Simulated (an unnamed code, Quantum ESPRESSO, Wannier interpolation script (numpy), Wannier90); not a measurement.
# AlFe3: intrinsic Hall effects, part 2 of 4

How large a transverse current does the Berry curvature of AlFe3 drive, and how does it follow the filling?

Quantum ESPRESSO and Wannier90; PBE, plane waves, spinors with spin–orbit coupling; Wannier interpolation.

So far. Step 2 (SCF on spinors): The run ends ferromagnetic, in the typed pattern.

### Step 7. Check of the interpolation

Level of this step: PBE plane-wave DFT on spinors with spin-orbit coupling, PseudoDojo norm-conserving fully relativistic potentials; Wannier interpolation (Wannier90).

Before any sum the model is held against the path.

Input file w.win:

```
(the same file with)
geninterp = true
```

On the command line:

```
$ OMP_NUM_THREADS=1 postw90.x w > geninterp.out
```

Output:

```text
[excerpt: banners, tables of k-points and intermediate centres left out]
                                    SYSTEM
                                    ------
                              Lattice Vectors (Ang)
                    a_1     0.000000   2.887142   2.887142
                    a_2     2.887142   0.000000   2.887142
                    a_3     2.887142   2.887142   0.000000
                   Unit Cell Volume:      48.13207  (Ang^3)
                        Reciprocal-Space Vectors (Ang^-1)
                    b_1    -1.088132   1.088132   1.088132
                    b_2     1.088132  -1.088132   1.088132
                    b_3     1.088132   1.088132  -1.088132
 *----------------------------------------------------------------------------*
 |   Site       Fractional Coordinate          Cartesian Coordinate (Ang)     |
 +----------------------------------------------------------------------------+
 | al   1   0.00000   0.00000   0.00000   |    0.00000   0.00000   0.00000    |
 | fe   1   0.50000   0.50000   0.50000   |    2.88714   2.88714   2.88714    |
 | fe   2   0.25000   0.25000   0.25000   |    1.44357   1.44357   1.44357    |
 | fe   3   0.75000   0.75000   0.75000   |    4.33071   4.33071   4.33071    |
 *----------------------------------------------------------------------------*
 *-------------------------------- POSTW90 -----------------------------------*
 |  Number of Wannier Functions               :                62             |
 |  Number of electrons per state             :                 1             |
 |  Scissor shift applied to conduction bands :             0.000             |
 |  Number of valence bands                   :       not defined             |
 |  Fermi energy (eV)                         :             0.000             |
[... cut ...]
 |  Global interpolation k-points defined     :                 F             |
 *----------------------------------------------------------------------------*
 *----------------------------------------------------------------------------*
 *------------------------Generic Band Interpolation--------------------------*
 |  Compute Properties at given k-points      :                 T             |
 |  Calculate band gradients                  :                 F             |
 |  Write data into a single file             :                 T             |
 *----------------------------------------------------------------------------*
 *---------------------------------- K-MESH ----------------------------------*
 +----------------------------------------------------------------------------+
 |                    Distance to Nearest-Neighbour Shells                    |
 |                    ------------------------------------                    |
 |          Shell             Distance (Ang^-1)          Multiplicity         |
 |          -----             -----------------          ------------         |
 +----------------------------------------------------------------------------+
 | The b-vectors are chosen automatically                                     |
 | The following shells are used:                       1                     |
 +----------------------------------------------------------------------------+
 |                        Shell   # Nearest-Neighbours                        |
 |                        -----   --------------------                        |
 |                          1               8                                 |
 +----------------------------------------------------------------------------+
 | Completeness relation is fully satisfied [Eq. (B1), PRB 56, 12847 (1997)]  |
 +----------------------------------------------------------------------------+
 |                  b_k Vectors (Ang^-1) and Weights (Ang^2)                  |
 |                  ----------------------------------------                  |
 |            No.         b_k(x)      b_k(y)      b_k(z)        w_b           |
 |            ---        --------------------------------     --------        |
 +----------------------------------------------------------------------------+
 |                           b_k Directions (Ang^-1)                          |
 |                           -----------------------                          |
 |            No.           x           y           z                         |
 |            ---        --------------------------------                     |
 +----------------------------------------------------------------------------+
 Reading restart information from file w.chk :
 written on   at 21:26:56 ... done
 *---------------------------------------------------------------------------*
 |                      Generic Band Interpolation routines                  |
 *---------------------------------------------------------------------------*
 |                                All done.                                  |
 *---------------------------------------------------------------------------*
 *===========================================================================*
 *===========================================================================*
 All done: postw90 exiting
```

Hardware: 1 MPI rank of Intel Xeon 6975P-C (Granite Rapids), shared host.

Wannier model against the run's bands. The electronic bands at the labelled points (eV, zero at the Fermi level; # counts the bands kept):

```csv
point,#24,#25,#26,#27,#28,#29,#30,#31
Γ,-0.88,0.94,0.96,0.99,1.66,1.66,1.78,1.78
X,-0.91,-0.72,-0.72,-0.21,0.01,0.02,0.45,0.93
U,-0.66,-0.57,-0.45,-0.15,-0.04,0.37,0.57,1.16
K,-0.66,-0.57,-0.45,-0.15,-0.04,0.37,0.57,1.14
Γ,-0.88,0.94,0.96,0.99,1.66,1.66,1.78,1.78
L,-0.92,-0.48,-0.25,-0.07,-0.05,1.40,1.40,1.68
```

The same for DFT:

| point | #24 | #25 | #26 | #27 | #28 | #29 | #30 | #31 |
| --- | --- | --- | --- | --- | --- | --- | --- | --- |
| Γ | -0.88 | 0.94 | 0.96 | 0.99 | 1.66 | 1.66 | 1.78 | 1.78 |
| X | -0.91 | -0.72 | -0.72 | -0.21 | 0.01 | 0.02 | 0.45 | 0.93 |
| U | -0.66 | -0.57 | -0.45 | -0.16 | -0.07 | 0.36 | 0.68 | 1.16 |
| K | -0.67 | -0.57 | -0.45 | -0.16 | -0.06 | 0.36 | 0.68 | 1.14 |
| Γ | -0.88 | 0.94 | 0.96 | 0.99 | 1.66 | 1.66 | 1.78 | 1.78 |
| L | -0.92 | -0.48 | -0.25 | -0.07 | -0.05 | 1.40 | 1.40 | 1.68 |

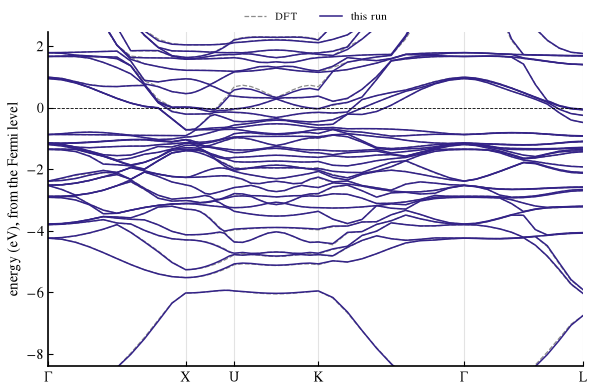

Electronic bands along the path; dashed: DFT.

Read from the output:

```yaml
miss_along_the_path_near_the_fermi_energy_r_m_s: 0.012 eV
miss_along_the_path_near_the_fermi_energy_largest: 0.1037 eV
```

### Step 8. Hall conductivity by postw90

postw90 sums the same curvature point by point at zero temperature, here on a coarse mesh as a check of size and sign.

Input file w.win:

```
(the same file with)
berry = true
berry_task = ahc
berry_kmesh = 24 24 24
berry_curv_adpt_kmesh = 3
berry_curv_adpt_kmesh_thresh = 100
fermi_energy_min = 14.8445
fermi_energy_max = 16.8445
fermi_energy_step = 0.1
```

On the command line:

```
$ OMP_NUM_THREADS=1 mpirun -n 16 postw90.x w > ahc.out
```

Output:

```text
[excerpt: banners, tables of k-points and intermediate centres left out]
                                    SYSTEM
                                    ------
                              Lattice Vectors (Ang)
                    a_1     0.000000   2.887142   2.887142
                    a_2     2.887142   0.000000   2.887142
                    a_3     2.887142   2.887142   0.000000
                   Unit Cell Volume:      48.13207  (Ang^3)
                        Reciprocal-Space Vectors (Ang^-1)
                    b_1    -1.088132   1.088132   1.088132
                    b_2     1.088132  -1.088132   1.088132
                    b_3     1.088132   1.088132  -1.088132
 *----------------------------------------------------------------------------*
 |   Site       Fractional Coordinate          Cartesian Coordinate (Ang)     |
 +----------------------------------------------------------------------------+
 | al   1   0.00000   0.00000   0.00000   |    0.00000   0.00000   0.00000    |
 | fe   1   0.50000   0.50000   0.50000   |    2.88714   2.88714   2.88714    |
 | fe   2   0.25000   0.25000   0.25000   |    1.44357   1.44357   1.44357    |
 | fe   3   0.75000   0.75000   0.75000   |    4.33071   4.33071   4.33071    |
 *----------------------------------------------------------------------------*
 *-------------------------------- POSTW90 -----------------------------------*
 |  Number of Wannier Functions               :                62             |
 |  Number of electrons per state             :                 1             |
 |  Scissor shift applied to conduction bands :             0.000             |
 |  Number of valence bands                   :       not defined             |
 |  Fermi energy     :      21 steps from   14.845 to   16.845 eV             |
[... cut ...]
 ==========    -9.1651    -9.1651  -918.6712
 Fermi energy (ev):   15.8445
  Points triggering refinement:   22( 0.16%)
 AHC (S/cm)       x          y          z
 ==========    -1.9098    -1.9098  -250.9027
 Fermi energy (ev):   15.9445
  Points triggering refinement:   40( 0.29%)
 AHC (S/cm)       x          y          z
 ==========    -0.7576    -0.7576  -126.0914
 Fermi energy (ev):   16.0445
  Points triggering refinement:   32( 0.23%)
 AHC (S/cm)       x          y          z
 ==========     1.2138     1.2138   -56.4019
 Fermi energy (ev):   16.1445
  Points triggering refinement:   28( 0.20%)
 AHC (S/cm)       x          y          z
 ==========    -5.2487    -5.2487   -58.9938
 Fermi energy (ev):   16.2445
  Points triggering refinement:   22( 0.16%)
 AHC (S/cm)       x          y          z
 ==========    -1.8403    -1.8403   -57.1277
 Fermi energy (ev):   16.3445
  Points triggering refinement:    6( 0.04%)
 AHC (S/cm)       x          y          z
 ==========    -1.0180    -1.0180   -77.3820
 Fermi energy (ev):   16.4445
  Points triggering refinement:   24( 0.17%)
 AHC (S/cm)       x          y          z
 ==========    -1.6777    -1.6777  -151.3755
 Fermi energy (ev):   16.5445
  Points triggering refinement:   32( 0.23%)
 AHC (S/cm)       x          y          z
 ==========    -2.4063    -2.4063   -22.3916
 Fermi energy (ev):   16.6445
  Points triggering refinement:   16( 0.12%)
 AHC (S/cm)       x          y          z
 ==========    -1.3593    -1.3593   -12.9449
 Fermi energy (ev):   16.7445
  Points triggering refinement:   16( 0.12%)
 AHC (S/cm)       x          y          z
 ==========    -0.9704    -0.9704   -48.3977
 Fermi energy (ev):   16.8445
  Points triggering refinement:   24( 0.17%)
 AHC (S/cm)       x          y          z
 ==========    -0.7686    -0.7686   -76.4192
 *===========================================================================*
 *===========================================================================*
 All done: postw90 exiting
```

T = 0 K, mesh [24, 24, 24]. Table of anomalous Hall conductivity by shift of the Fermi energy, zero at the Fermi energy typed for the model:

```csv
shift of the Fermi energy (eV),yz = zx (S/cm),xy (S/cm)
-1.000,1.9,-2.5
-0.900,2.8,-156
-0.800,3,-467
-0.700,11.2,-808
-0.600,18.7,-1270
-0.500,5.5,-761
-0.400,12.7,-784
-0.300,-6.1,-349
-0.200,-1.8,-360
-0.100,-9.2,-919
0.000,-1.9,-251
0.100,-0.8,-126
0.200,1.2,-56.4
0.300,-5.2,-59
0.400,-1.8,-57.1
0.500,-1,-77.4
0.600,-1.7,-151
0.700,-2.4,-22.4
0.800,-1.4,-12.9
0.900,-1,-48.4
1.000,-0.8,-76.4
```

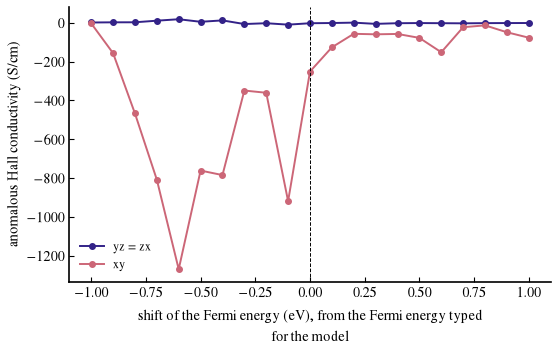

Anomalous Hall conductivity, plotted against shift of the Fermi energy.

The scan is centred on the Fermi energy typed for the model. At zero temperature and on this coarse mesh it is a rough check: at zero shift it gives (-2, -2, -251) S/cm, and the dense sum at 300 K, made further on, gives (0, 0, -651) at a Fermi energy moved by -29 meV. The two lie far apart, so the check confirms nothing.

(Part 2 of 4 ends here.)

[Logs and program files are shortened in this print: banners, set-up blocks, solver, clock and traceback lines can be left out without a mark of their own.]

[Logs are printed without paths, hosts, clocks, repeated set-up lines and the standing remarks that a program may print on its own settings, such as how far it seeks lower states.]

[Hosts, paths, dates, database ids (printed as entryN), source tags and the programs' standing remarks are cut or masked in the printed files.]

[Where a cell is said to come from a database of computed structures, the database is the Materials Project.]

[Lattice constants of own cells that a recipe calls measured were typed without a cited source.]

[This study's Quantum ESPRESSO runs used version 7.5.]
